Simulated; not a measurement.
**TaN: single-point calculation**

System: TaN (2 atoms in the cell).
Method: DFT PBEsol, scalar-relativistic, plane waves, PAW, no spin polarisation.

The structure derives from an entry of the Crystallography Open Database. It belongs to a series of runs on one base structure; here: band edges of the strained film's bulk. Figures and captions count atoms from 1; the log counts them from 0 in places.

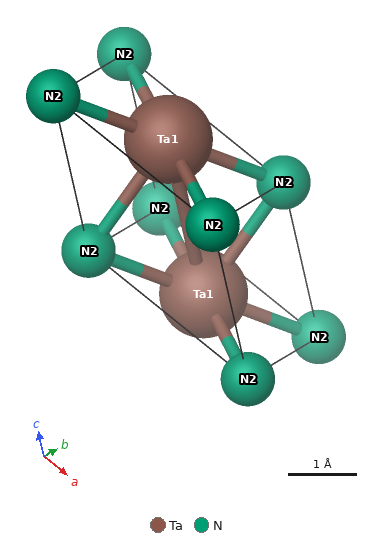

*The input geometry (ball-and-stick view of the cell of the calculation, seen slightly off an axis; atoms are numbered from 1 in the order of the input). An atom can appear more than once, as a periodic image.*

### Input file
```yaml
crystal:
  lattice:
    - [3.0806173571, -2.9536e-06, 0.0042658842]
    - [-2.9536e-06, 3.0806173571, 0.0042658842]
    - [-1.5372616965, -1.5372616965, 2.1872884016]
  atoms:
    - { symbol: Ta, position: [0.5, 0.5, 0.0] }
    - { symbol: "N", position: [0.0, 0.0, 0.0] }
basis:
  ecutwfc: 420
kpoints:
  mp_grid: { grid: [11, 11, 16] }
hamiltonian:
  xc: pbesol
scf:
  occupations: { method: gaussian, width: 0.1 }
output:
  forces: true
  stress: true
  eigenvalues: true
```

Machine: 2 threads of Arm Neoverse V2, 24 GiB of memory available, shared host.

Launched with:
```bash
dft run input.yaml --threads 2 --pin off --max-ram 5120MiB --backend cpu --events-out ev --progress --plain --runs-dir out
```

### The program's output
```
Engine: dft, aarch64-unknown-linux-gnu
Pseudopotentials: kind: paw
Pseudopotential: Ta, paw, valence charge 13, recommended cutoff 420 eV (normal), Ta.paw
Pseudopotential: N, paw, valence charge 5, recommended cutoff 420 eV (normal), N.paw
Functional definition: PBEsol
  exchange = pbesol_x
  correlation = pbesol_c
Crystal: 2 atoms, lattice volume = 20.798 Å³
Basis set: ecut = 420 eV, 411 PW (Γ), exchange–correlation on 48×48×48 points (8 copies of the dense FFT grid, shifted against one another)
Bands: 13, of which v1, the nominal top of the filled ones, is band 9 counted from 1 (8 counted from 0)
Symmetry: 4 space group operations
Space group: C2/m (ITA 12), of the structure as read, at distance tolerance 2.8e-5 Å
k-points: 534 of 1936
Non-local potential: Ta, projectors of the file, l = 0: 3, l = 1: 2, l = 2: 2, l = 3: 1
Non-local potential: N, projectors of the file, l = 0: 2, l = 1: 2, l = 2: 1
PAW form: soft (Blöchl's): semilocal exchange-correlation on the pseudo side does not see the compensation charge
PAW frozen core: Ta, regenerated for the run's functional, and the local potential with it (the file was generated under x = pbe(κ = 0.804, μ = 0.2195149727645171), c = pbe(β = 0.06672455060314922))
PAW frozen core: N, regenerated for the run's functional, and the local potential with it (the file was generated under x = pbe(κ = 0.804, μ = 0.2195149727645171), c = pbe(β = 0.06672455060314922))
PAW one-centre angular grid: Ta, 590 points (default); XC on 64 Gauss nodes
PAW one-centre angular grid: N, 110 points (default); XC on 64 Gauss nodes
Initial density: superposition of atomic densities (neutral atoms: chi_scale 0, normalization atom), corrected by the library's trained network
Initial wavefunctions: pseudopotential atomic-orbital guess
Functional: x = pbesol(κ = 0.804, μ = 0.12345679012345678), c = pbesol(β = 0.046)
SCF iter   1: F=—  HF=-10187.069317 eV  |F-HF|=—  |Δ(HF+E_count)|=         —  Δρ=1.44e-2  dr2=4.42e-2  ethr=1.77e-3  ⟨swp⟩=5.7  Hψ=82456  notcnv=0  defer=295
automatic band count: the SCF goes on with 17 bands, as 13 were too few: the levels above may hold too much charge
preconditioner: auto → none  [metal: Δε(μ)=0.010 eV  Ē_g=15.737 eV  σ=0.100 eV  W_gap=0.06  n_scr=8 (ndim 8)  ℏωp=25.7 eV  f_vac=0.000  D(μ)=0.75/eV (n_scr^D=8)  sad-step TF]
SCF iter   2: F=—  HF=-10187.063124 eV  |F-HF|=—  |Δ(HF+E_count)|=   6.19e-3  Δρ=9.43e-3  dr2=2.06e-2  ethr=2.46e-4  ⟨swp⟩=1.0  Hψ=13350  notcnv=0  defer=299
SCF iter   3: F=—  HF=-10187.058082 eV  |F-HF|=—  |Δ(HF+E_count)|=   5.04e-3  Δρ=9.05e-4  dr2=1.20e-4  ethr=1.15e-4  ⟨swp⟩=2.1  Hψ=9628  notcnv=0  defer=301
SCF iter   4: F=—  HF=-10187.058016 eV  |F-HF|=—  |Δ(HF+E_count)|=   6.65e-5  Δρ=1.18e-4  dr2=3.55e-6  ethr=6.69e-7  ⟨swp⟩=2.5  Hψ=12695  notcnv=0  defer=301
SCF iter   5: F=—  HF=-10187.058016 eV  |F-HF|=—  |Δ(HF+E_count)|=   1.62e-8  Δρ=1.43e-5  dr2=1.63e-8  ethr=1.97e-8  ⟨swp⟩=2.7  Hψ=11913  notcnv=0  defer=301
SCF iter   6: F=-10187.058016 eV  HF=-10187.058016 eV  |F-HF|=2.31e-10  |Δ(HF+E_count)|=   3.55e-9  Δρ=1.83e-6  dr2=1.17e-10  ethr=9.05e-11  ⟨swp⟩=5.9  Hψ=39088  notcnv=0
SCF 1 converged in 6 iterations: F = -10187.058016 eV  dr2 = 1.17e-10
  greatest PAW one-centre occupation: 1.000 electrons in one spin orbital (limit 2), on the Ta atom at site 0 (counted from 0), in its partial waves of l = 0
SCF converged after 6 iterations
Free energy (F): -10187.058016 eV
Harris-Foulkes:  -10187.058016 eV  (|F-HF|=2.31e-10)
Internal energy: -10187.054420 eV  (E = F + TS)
E sigma→0 (E₀):  -10187.056218 eV
Entropy (-TS):   -0.003595 eV (-1.798 meV/atom)
Fermi energy:    22.052945 eV
--- Per-component energies (eV) ---
  E_band       = -38.164811
  E_kinetic    = 502.182447
  E_local      = -569.791900  (includes V_loc(G=0)·N_el)
  E_nonlocal   = 63.075053
  E_hartree    = 192.124573
  E_xc         = -278.596653
  E_vxc        = -282.603169  (∫ρ·V_xc dr)
  E_paw        = -8395.690359  (= ΣΔE_a)
  E_vpaw       = -135.276647  (= ΣTr[D̂ρ^β])
  E_aug_tail   = 0.000257  (compensation charges beyond the density's cutoff)
  E_ewald      = -1700.599584
  E_core_change = 0.241745  (= ΣΔE_core)
  E_smearing   = -0.003595  (= −TS)
  E_closure    = -0.000000  (closes the sum)
  Σ components = -10187.058016   (vs F -10187.058016, Δ=0.00e0)
--- Forces (eV/Å), atoms counted from 1 ---
  atom   1  Ta     0.00000000    -0.00000000     0.00000000
  atom   2  N      0.00000000     0.00000000     0.00000000
  max |Σ_I F_I| component: 5.92e-30 eV/Å
--- Stress (GPa, compression-positive) ---
        3.847873       0.084789       0.014935
        0.084789       3.847873       0.014935
        0.014935       0.014935      -0.038479
  P = ⅓ Tr σ = 2.5524 GPa (25.524 kbar)
--- Band table (eV; the first three rows and the last of 534) ---
  k-point 0: bands = ["-47.3171", "-13.5648", "-13.5573", "-13.5567", "3.0854", "18.1717", "18.2060", "18.2083", "19.8079", "19.8936", "19.9090", "22.0481", "22.1434", "23.7779", "31.1917", "46.5219", "46.5250"]
  k-point 1: bands = ["-47.3139", "-13.5974", "-13.5723", "-13.5691", "3.2132", "17.2528", "17.9344", "17.9360", "19.6213", "20.3683", "20.3731", "22.2097", "22.8425", "24.2075", "31.5868", "44.9026", "44.9076"]
  k-point 2: bands = ["-47.3049", "-13.6976", "-13.6063", "-13.6026", "3.5580", "15.7342", "17.5254", "17.5272", "19.1131", "21.3659", "21.3698", "22.4028", "23.5498", "25.8952", "32.6830", "42.6732", "42.6789"]
  k-point 533: bands = ["-47.2321", "-14.3493", "-13.8794", "-13.8786", "4.3942", "15.3748", "16.1563", "17.0892", "17.7367", "24.4742", "25.6251", "25.7171", "26.9605", "29.1501", "31.1839", "38.1262", "38.4331"]
```

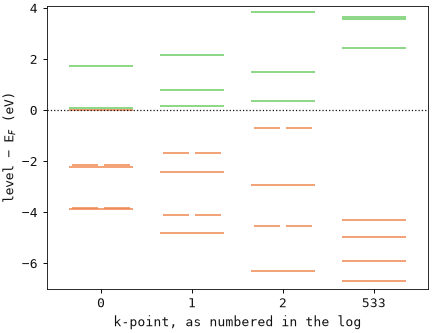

*Kohn–Sham levels near the Fermi level (dotted) at the few k-points that the log prints; levels within 0.02 eV of each other stand side by side.*

The system is metallic on the full mesh.

### Summary

```tsv
quantity	value
outcome	converged
space group (tolerance 0.01 Å)	C2/m (12)
electrons treated	18
free energy	−10187.0580 eV
Fermi energy	22.053 eV
gap on the k-point mesh	none (metallic)
pressure	2.55 GPa
largest force (length of the vector)	under 0.001 eV/Å
wall time	5 s (CPU time 9.7 s)
peak memory	0.44 GiB
```

Spin–orbit coupling is left out, which matters for Ta.
